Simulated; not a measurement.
## Optical spectrum of BaTiO3, level by level

Aim: to see which settings the spectrum of BaTiO3 depends on, and what each costs.

Calculated with an electronic-structure code; DFT, PBE, plane-wave PAW, default files, scalar-relativistic, independent-particle optical response without local fields.

In doubt: masses and optical values from hybrid runs of this build are listed as unsure, which bears on optical spectra.

## 1. Set-up

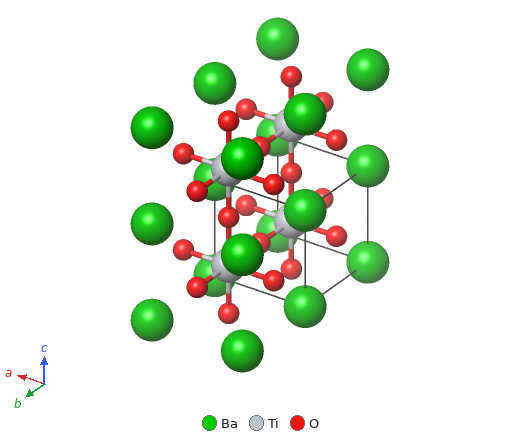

The starting structure, seen from a free direction (barium green, titanium light grey, oxygen red). 1×2×2 cells are drawn. Some periodic images of atoms are drawn too.

## 2. Spectrum

The spectrum is a sum over vertical transitions between filled and empty bands at the fixed density, so many empty bands are needed.

The input, input.yaml:

```yaml
crystal:
  lattice:
    - [3.9998, 0.0, 0.0]
    - [0.0, 3.9998, 0.0]
    - [0.0, 0.0, 4.018]
  atoms:
    - { symbol: Ba, position: [0.0, 0.0, 0.0] }
    - { symbol: Ti, position: [0.5, 0.5, 0.5] }
    - { symbol: O, position: [0.0, 0.5, 0.5] }
    - { symbol: O, position: [0.5, 0.0, 0.5] }
    - { symbol: O, position: [0.5, 0.5, 0.0] }
kpoints:
  mp_grid: { grid: [6, 6, 6] }
scf:
  occupations: { method: fixed }
hamiltonian:
  xc: pbe
  pseudopotentials: { kind: paw }
output:
  optics:
    e_range: [0, 20]
    de: 0.05
    sigma: 0.1
    nscf_kmesh: { grid: [6, 6, 6] }
    bands: { spectra_wanted_up_to: 20 }
```

The run is started by

```console
$ dft run input.yaml --threads 4 --pin off --max-ram 8192MiB --backend cpu --events-out ev --progress --plain --runs-dir out
```

Numbers of over 12 decimals in the logs are rounded to 6 here.

The log of the run:

```text
[...]
Crystal: 5 atoms, lattice volume = 64.282 Å³
Basis set: ecut = 420 eV, 1237 PW (Γ)
Bands: 25, of which v1, the nominal top of the filled ones, is band 20 counted from 1 (19 counted from 0)
[...]
Space group: P4/mmm (ITA 123), of the structure as read, at distance tolerance 4.0e-5 Å
k-points: 40 of 216
[...]
preconditioner: auto → Resta (q_TF=auto, 2.521 Å⁻¹)  ε∞=5.9  [insulator: Δε(μ)=1.781 eV  Ē_g=11.813 eV  n_scr=18 (ndim 8)  ℏωp=26.2 eV  f_vac=0.000  ε∞_Penn≈5.9]
[...]
SCF 1 converged in 10 iterations: F = -10159.562691 eV  dr2 = 6.88e-13
[...]
SCF converged after 10 iterations
Free energy (F): -10159.562691 eV
[...]
Fermi energy:    10.275771 eV
[...]
(head of the table of spectra)
# eps_inf(xx yy zz) = 6.842436 6.842436 6.822069
# eps_inf_bands = all
# eps_inf_summed_bands(xx yy zz) = 6.762870 6.762870 6.742336
# eps_inf_completed(xx yy zz) = 6.842436 6.842436 6.822069
# k_sum = mesh_cells
# eps2_relative_error = 0.0012
# eps_inf_relative_error = 0.0039
# f_sum_n_eff(xx yy zz) = 26.487080 26.487080 26.471899 of n_electrons = 40.000000
# f_sum_n_eff_momentum_only(xx yy zz) = 23.097239 23.097239 23.096006
# n_bands = 56
# n_bands_set_by = photon_energy
# valid_up_to_ev = 26.957801
# evaluated_top_ev = 87.950000
# all_electron_strengths = true
# band_completion = completed
# lanczos_steps = 7
# wanted_up_to_ev = 20.000000
# change_inside_cells = 0.0012 (estimated)
```

It took 18 s on 4 threads of Intel Xeon Platinum 8488C (Sapphire Rapids), shared host; peak memory 1.3 GiB.

Read-outs, printed or worked out from the files:

* electronic dielectric constant ε∞, mean over x, y and z (by symmetry where fewer were run): 6.836
* absorption onset, first axis (α over 10⁴ cm⁻¹, or the direct gap if that lies higher): 1.935 eV
* main peak of Im epsilon, first axis: 4.060 eV
* centre of weight of the strongest loss peak in the window: 13.36 eV
* photocurrent from vertical transitions in a film 500 nm thick on a perfect mirror (two passes), AM1.5G, no front reflection, all carriers collected: 15.87 mA/cm²
* least direct gap on the mesh: 1.908 eV
* bands summed: 56
* spectra valid up to: 26.96 eV
* program's estimate of the k-sum error in Im epsilon: 0.12 %
* electrons in the f-sum: 26.49

The Im ε by photon energy; read off at these points:

```csv
photon energy (eV),E ∥ x or y,E ∥ z
1.0,0,0
2.0,0.570,0.599
3.0,4.10,4.16
4.0,9.69,9.38
4.2,9.69,9.62
5.0,3.55,3.59
6.0,2.54,2.50
7.0,4.64,4.63
8.0,3.85,3.78
8.8,5.45,5.33
9.0,4.80,4.81
10.0,4.72,4.68
11.0,3.58,3.58
12.0,2.68,2.66
13.0,1.16,1.18
14.0,0.760,0.786
15.0,0.471,0.408
16.0,1.16,1.15
17.0,2.09,2.12
18.0,4.10,4.25
19.0,5.05,5.02
20.0,2.21,2.24
```

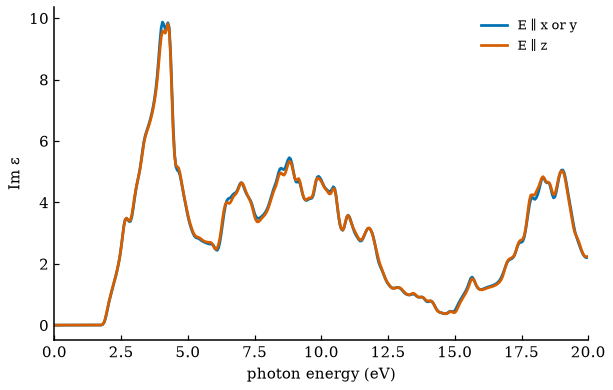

Im ε, plotted against photon energy.

The most distinct maxima of the Im ε (E ∥ x or y) lie at 4.05, 8.80 and 19.05 eV, the highest at 4.05 eV. 

## 3. Base functional on a coarse mesh, 5×5×5

To tell the functional's effect from that of the sum over k, the base functional is repeated as a sum at the points of a coarse mesh.

input.yaml, the sections that differ from step 2:

```yaml
kpoints:
  mp_grid: { grid: [4, 4, 4] }
scf:
  occupations: { method: fixed }
  n_extra_bands: 18
output:
  optics:
    e_range: [0, 12]
    de: 0.05
    sigma: 0.2
    nscf_kmesh: { grid: [5, 5, 5] }
    kdotp_interpolation: "off"
    bands: scf
# crystal, hamiltonian: as in step 2
```

The log of the run:

```text
[...]
Crystal: 5 atoms, lattice volume = 64.282 Å³
Basis set: ecut = 420 eV, 1237 PW (Γ)
Bands: 38, of which v1, the nominal top of the filled ones, is band 20 counted from 1 (19 counted from 0)
[...]
k-points: 18 of 64
[...]
SCF 1 converged in 10 iterations: F = -10159.546696 eV  dr2 = 8.82e-13
[...]
SCF converged after 10 iterations
Free energy (F): -10159.546696 eV
[...]
Fermi energy:    10.279976 eV
[...]
(head of the table of spectra)
# eps_inf(xx yy zz) = 6.639046 6.639046 6.613843
# eps_inf_bands = summed_by_request
# eps_inf_summed_bands(xx yy zz) = 6.639046 6.639046 6.613843
# k_sum = mesh_points (output.optics.kdotp_interpolation: off)
# eps_inf_relative_error = 0.0700
# f_sum_n_eff(xx yy zz) = 18.399896 18.399896 18.390816 of n_electrons = 40.000000
# f_sum_n_eff_momentum_only(xx yy zz) = 16.322240 16.322240 16.330098
# n_bands = 38
# valid_up_to_ev = 11.132708
# evaluated_top_ev = 70.800000
# all_electron_strengths = true
```

Run time: 2 s. Hardware: 4 threads; peak memory 0.47 GiB; 5.9 s of CPU time.

Numbers from this step:

```
electronic dielectric constant ε∞, mean over x, y and z (by symmetry where fewer were run) : 6.631
centre of weight of the strongest loss peak in the window                                  : 5.775 eV
least direct gap on the mesh                                                               : 1.891 eV
bands summed                                                                               : 38
spectra valid up to                                                                        : 11.13 eV
electrons in the f-sum                                                                     : 18.40
```

The sum runs over mesh points 0.31 Å⁻¹ apart with no interpolation, so peaks are partly noise of the mesh, and static values can be far off.

The runs together, line E ∥ x or y. The Im ε, E ∥ x or y by photon energy; read off at these points:

```csv
photon energy (eV),base run,"base functional on a coarse mesh, 5×5×5"
1.0,0,0
2.0,0.570,1.83
3.0,4.10,2.21
4.0,9.69,8.98
4.2,9.69,10.6
5.0,3.55,4.45
6.0,2.54,1.16
7.0,4.64,2.48
8.0,3.85,2.13
8.6,5.07,7.32
8.8,5.45,6.15
9.0,4.80,4.57
10.0,4.72,5.03
11.0,3.58,4.31
12.0,2.68,-
13.0,1.16,-
14.0,0.760,-
15.0,0.471,-
16.0,1.16,-
17.0,2.09,-
18.0,4.10,-
19.0,5.05,-
20.0,2.21,-
```

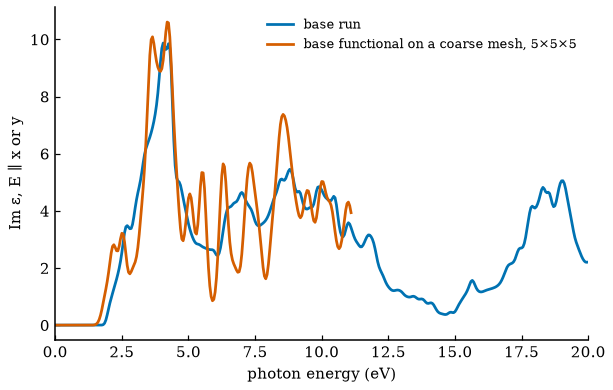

Im ε, E ∥ x or y, plotted against photon energy.

ε∞ goes from 6.84 to 6.63 and the least direct gap goes from 1.91 to 1.89 eV, in 11 % of the base run's time. The lines are 0.2 eV wide here and 0.1 eV there, which moves peaks by itself. This run lacks the estimate for the higher bands; the summed bands alone gave 6.76 in the other.

## 4. Hybrid HSE06

A hybrid functional mixes in exact exchange, which opens the gap towards quasiparticle values at a higher cost.

This step: DFT, HSE06, plane-wave PAW, default files, scalar-relativistic, independent-particle optical response without local fields.

Edit input.yaml of step 3 so:

```diff
@@ -17,3 +17,3 @@
 hamiltonian:
-  xc: pbe
+  xc: hse06
   pseudopotentials: { kind: paw }
@@ -25,3 +25,2 @@
     nscf_kmesh: { grid: [5, 5, 5] }
-    kdotp_interpolation: "off"
     bands: scf
```

The log of the run:

```text
[...]
Crystal: 5 atoms, lattice volume = 64.282 Å³
Basis set: ecut = 420 eV, 1237 PW (Γ)
Bands: 38, of which v1, the nominal top of the filled ones, is band 20 counted from 1 (19 counted from 0)
[...]
k-points: 18 of 64
[...]
SCF 4 converged in 6 iterations: F = -10163.423334 eV  dr2 = 1.27e-13
[...]
Free energy (F): -10163.423334 eV
[...]
Fermi energy:    9.255932 eV
[...]
(head of the table of spectra)
# eps_inf(xx yy zz) = 4.678729 4.678729 4.665348
# eps_inf_bands = summed_by_request
# eps_inf_summed_bands(xx yy zz) = 4.678729 4.678729 4.665348
# k_sum = mesh_points (a hybrid's exchange is known at the k-points alone)
# f_sum_n_eff(xx yy zz) = 20.879668 20.879668 20.871715 of n_electrons = 40.000000
# f_sum_n_eff_momentum_only(xx yy zz) = 14.587588 14.587588 14.598010
# n_bands = 38
# valid_up_to_ev = 11.923808
# evaluated_top_ev = 77.500000
# all_electron_strengths = true
```

The job ended after 4.9 min (4 threads; peak memory 1.7 GiB; 19 min of CPU time).

Read-outs, printed or worked out from the files:

- electronic dielectric constant ε∞, mean over x, y and z (by symmetry where fewer were run): 4.674
- centre of weight of the strongest loss peak in the window: 7.263 eV
- least direct gap on the mesh: 3.272 eV
- spectra valid up to: 11.92 eV
- electrons in the f-sum: 20.88

The sum runs over mesh points 0.31 Å⁻¹ apart with no interpolation, so peaks are partly noise of the mesh and static values carry its error.

The Im ε, E ∥ x or y has structure finer than the step of the table below, so its rows give means over 0.5 eV, whole bins alone (the curve runs from 0 to 11.1 eV). Peaks (eV: height): yardstick 4.20: 10.6, 5.05: 4.59, 5.50: 5.34, 6.30: 5.64, 7.30: 5.67, 8.55: 7.37, 10.00: 5.03; hybrid HSE06 5.15: 7.81, 5.85: 8.64, 6.50: 4.25, 7.00: 4.85, 7.90: 4.83, 8.95: 5.15, 10.35: 7.20.

The runs together, line E ∥ x or y. The Im ε, E ∥ x or y by photon energy; means over each step:

```csv
photon energy (eV),yardstick,hybrid HSE06
1.0,0,0
1.5,0.0991,0
2.0,1.83,0
2.5,2.72,4.0e-5
3.0,2.50,0.156
3.5,7.89,1.13
4.0,9.49,1.53
4.5,6.51,1.79
5.0,3.81,5.73
5.5,4.06,7.00
6.0,2.08,6.45
6.5,3.74,3.53
7.0,3.05,3.56
7.5,4.48,1.06
8.0,2.67,3.60
8.5,6.66,2.00
9.0,4.77,4.47
9.5,4.23,1.87
10.0,4.51,4.42
10.5,3.42,6.10
```

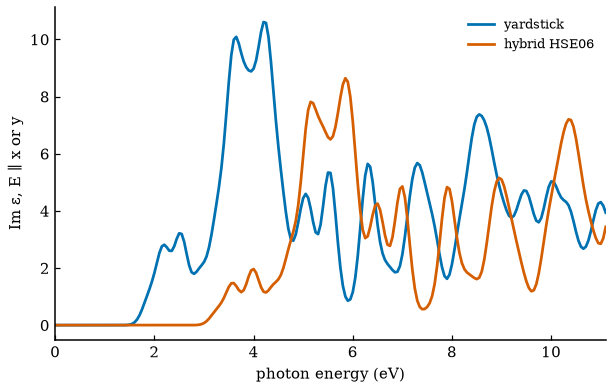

Im ε, E ∥ x or y, plotted against photon energy.

Against “base functional on a coarse mesh, 5×5×5”: ε∞ goes from 6.63 to 4.67, the least direct gap goes from 1.89 to 3.27 eV and the centre of weight of the strongest loss peak goes from 5.77 to 7.26 eV, at 143 times that run's time.

## 5. Functional LDA

Another local or semilocal functional on the same cell shows how much of the result is the choice of functional.

This step: DFT, LDA, plane-wave PAW, default files, scalar-relativistic, independent-particle optical response without local fields.

Edit input.yaml of step 4 so:

```diff
@@ -12,8 +12,7 @@
 kpoints:
-  mp_grid: { grid: [4, 4, 4] }
+  mp_grid: { grid: [6, 6, 6] }
 scf:
   occupations: { method: fixed }
-  n_extra_bands: 18
 hamiltonian:
-  xc: hse06
+  xc: lda
   pseudopotentials: { kind: paw }
@@ -21,6 +20,6 @@
   optics:
-    e_range: [0, 12]
+    e_range: [0, 20]
     de: 0.05
-    sigma: 0.2
-    nscf_kmesh: { grid: [5, 5, 5] }
-    bands: scf
+    sigma: 0.1
+    nscf_kmesh: { grid: [6, 6, 6] }
+    bands: { spectra_wanted_up_to: 20 }
```

The log of the run:

```text
[...]
Crystal: 5 atoms, lattice volume = 64.282 Å³
Basis set: ecut = 420 eV, 1237 PW (Γ)
Bands: 25, of which v1, the nominal top of the filled ones, is band 20 counted from 1 (19 counted from 0)
[...]
k-points: 40 of 216
[...]
SCF 1 converged in 12 iterations: F = -9904.391274 eV  dr2 = 5.38e-13
[...]
SCF converged after 12 iterations
Free energy (F): -9904.391274 eV
[...]
Fermi energy:    9.894261 eV
[...]
(head of the table of spectra)
# eps_inf(xx yy zz) = 7.047119 7.047119 7.025298
# eps_inf_bands = all
# eps_inf_summed_bands(xx yy zz) = 6.967942 6.967942 6.945958
# eps_inf_completed(xx yy zz) = 7.047119 7.047119 7.025298
# k_sum = mesh_cells
# eps2_relative_error = 0.0012
# eps_inf_relative_error = 0.0039
# f_sum_n_eff(xx yy zz) = 26.516255 26.516255 26.500993 of n_electrons = 40.000000
# f_sum_n_eff_momentum_only(xx yy zz) = 23.234783 23.234783 23.233502
# n_bands = 56
# n_bands_set_by = photon_energy
# valid_up_to_ev = 26.737442
# evaluated_top_ev = 87.100000
# all_electron_strengths = true
# band_completion = completed
# lanczos_steps = 7
# wanted_up_to_ev = 20.000000
# change_inside_cells = 0.0011 (estimated)
```

Run time: 18 s. Hardware: 4 threads; peak memory 1.3 GiB; 70 s of CPU time.

This step gave:

```
electronic dielectric constant ε∞, mean over x, y and z (by symmetry where fewer were run)                                                          : 7.040
absorption onset, first axis (α over 10⁴ cm⁻¹, or the direct gap if that lies higher)                                                               : 1.848 eV
main peak of Im epsilon, first axis                                                                                                                 : 4.013 eV
centre of weight of the strongest loss peak in the window                                                                                           : 13.37 eV
photocurrent from vertical transitions in a film 500 nm thick on a perfect mirror (two passes), AM1.5G, no front reflection, all carriers collected : 18.10 mA/cm²
least direct gap on the mesh                                                                                                                        : 1.820 eV
bands summed                                                                                                                                        : 56
spectra valid up to                                                                                                                                 : 26.74 eV
electrons in the f-sum                                                                                                                              : 26.52
```

The runs together, line E ∥ x or y. Table of Im ε, E ∥ x or y by photon energy; read off at these points:

```csv
photon energy (eV),base run,functional LDA
1.0,0,0
2.0,0.570,0.947
3.0,4.10,4.56
4.0,9.69,9.86
5.0,3.55,3.54
6.0,2.54,2.60
7.0,4.64,4.80
8.0,3.85,4.17
8.8,5.45,5.66
9.0,4.80,4.76
10.0,4.72,4.83
11.0,3.58,3.60
12.0,2.68,2.69
13.0,1.16,1.19
14.0,0.760,0.827
15.0,0.471,0.907
16.0,1.16,1.23
17.0,2.09,2.18
18.0,4.10,4.22
19.0,5.05,4.94
20.0,2.21,1.81
```

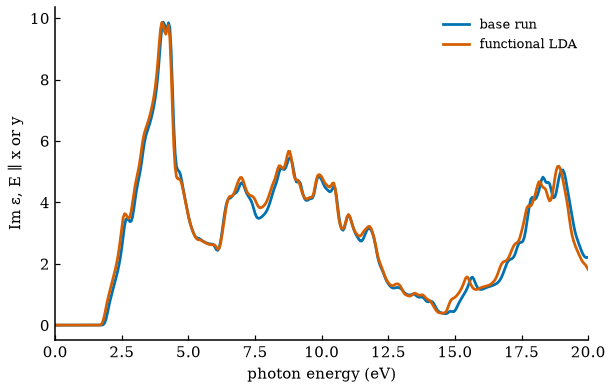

Im ε, E ∥ x or y against photon energy.

ε∞ goes from 6.84 to 7.04, the least direct gap goes from 1.91 to 1.82 eV, the onset goes from 1.93 to 1.85 eV and the main peak goes from 4.06 to 4.01 eV, at about the same cost.

## 6. Functional r2SCAN

Against step 2, at the same geometry, the functional and the cutoff change.

One rung up from the GGA: a meta-GGA.

This step: DFT, r2SCAN, plane-wave PAW, default files, scalar-relativistic, independent-particle optical response without local fields.

Edit input.yaml of step 5 so:

```diff
@@ -16,3 +16,3 @@
 hamiltonian:
-  xc: lda
+  xc: r2scan
   pseudopotentials: { kind: paw }
```

Total energies of two functionals don't compare. The cutoff isn't typed and follows the default for these files.

The log of the run:

```text
[...]
Crystal: 5 atoms, lattice volume = 64.282 Å³
Basis set: ecut = 500 eV, 1647 PW (Γ), exchange–correlation on 120×120×120 points (64 copies of the dense FFT grid, shifted against one another)
Bands: 25, of which v1, the nominal top of the filled ones, is band 20 counted from 1 (19 counted from 0)
[...]
k-points: 40 of 216
[...]
SCF 1 converged in 10 iterations: F = -10183.789974 eV  dr2 = 9.72e-12
[...]
SCF converged after 10 iterations
Free energy (F): -10183.789974 eV
[...]
Fermi energy:    9.963823 eV
[...]
(head of the table of spectra)
# eps_inf(xx yy zz) = 6.061174 6.061174 6.044442
# eps_inf_bands = all
# eps_inf_summed_bands(xx yy zz) = 5.982798 5.982798 5.965910
# eps_inf_completed(xx yy zz) = 6.061174 6.061174 6.044442
# k_sum = mesh_cells
# eps2_relative_error = 0.0014
# eps_inf_relative_error = 0.0039
# f_sum_n_eff(xx yy zz) = 27.599896 27.599896 27.585911 of n_electrons = 40.000000
# f_sum_n_eff_momentum_only(xx yy zz) = 22.072430 22.072430 22.072664
# n_bands = 56
# n_bands_set_by = photon_energy
# valid_up_to_ev = 28.372118
# evaluated_top_ev = 91.800000
# all_electron_strengths = true
# band_completion = completed
# lanczos_steps = 8
# wanted_up_to_ev = 20.000000
# change_inside_cells = 0.0012 (estimated)
```

The job ended after 24 s (4 threads; peak memory 1.4 GiB).

This step gave:

| Quantity | Value |
| --- | --- |
| electronic dielectric constant ε∞, mean over x, y and z (by symmetry where fewer were run) | 6.056 |
| absorption onset, first axis (α over 10⁴ cm⁻¹, or the direct gap if that lies higher) | 2.286 eV |
| main peak of Im epsilon, first axis | 4.585 eV |
| centre of weight of the strongest loss peak in the window | 13.96 eV |
| photocurrent from vertical transitions in a film 500 nm thick on a perfect mirror (two passes), AM1.5G, no front reflection, all carriers collected | 9.004 mA/cm² |
| least direct gap on the mesh | 2.263 eV |
| spectra valid up to | 28.37 eV |
| program's estimate of the k-sum error in Im epsilon | 0.14 % |
| electrons in the f-sum | 27.60 |

(Part 1 of 2 ends here.)

[Logs are printed without paths, hosts, clocks, repeated set-up lines and the standing remarks that a program may print on its own settings, such as how far it seeks lower states.]

[Hosts, paths, dates, database ids (printed as entryN), source tags and the programs' standing remarks are cut or masked in the printed files.]
